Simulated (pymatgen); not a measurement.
# Na₂CaMgP₂O₈ seen with X-rays and with neutrons

Na₂CaMgP₂O₈ (space group P3̄m1, No. 164), a = 5.309 Å and c = 7.237 Å. The two patterns below are simulations from the same structure, for Cu Kα radiation (1.5418 Å) and neutrons of 2.0775 Å (without magnetic scattering). The axis Q = 4π sin θ/λ doesn’t depend on the wavelength, so lines of the same planes stand at the same place.

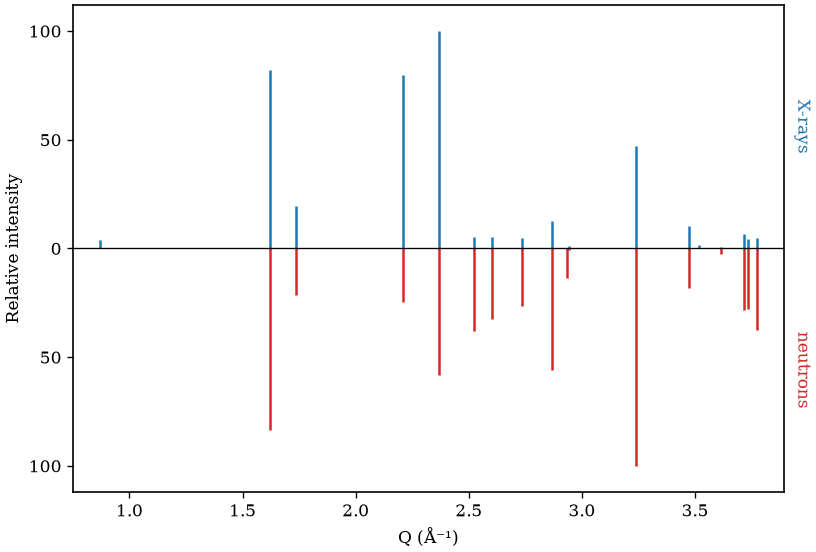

In the range that both cover, (110) (d = 2.655 Å) is the strongest line with X-rays and (202) (d = 1.940 Å) with neutrons. (202) goes from 47 % with X-rays to 100 % with neutrons. (102) goes from 80 % with X-rays to 25 % with neutrons. X-rays scatter from electrons, so Ca with 20 of them outweighs O with 8, and the atoms' scattering falls off towards high Q. Neutrons scatter from nuclei, without such a fall-off, and with scattering lengths that have nothing to do with the number of electrons: 4.7 fm for Ca, 5.1 fm for P, 5.4 fm for Mg, 3.6 fm for Na and 5.8 fm for O. The X-ray pattern was computed with B factors of 1.9 to 2.2 Å², the neutron pattern with B factors of 0.3 to 0.4 Å². Both patterns are scaled to their strongest line in the range shown; lines under about 0.5 % are missing.

Run times and hardware (pymatgen, Na2CaMgP2O8), all on 1 thread of Arm Neoverse V1, shared host:

| run | wall time |
| --- | --- |
| X-ray powder pattern | 1.4 s |
| neutron powder pattern | 1.4 s |
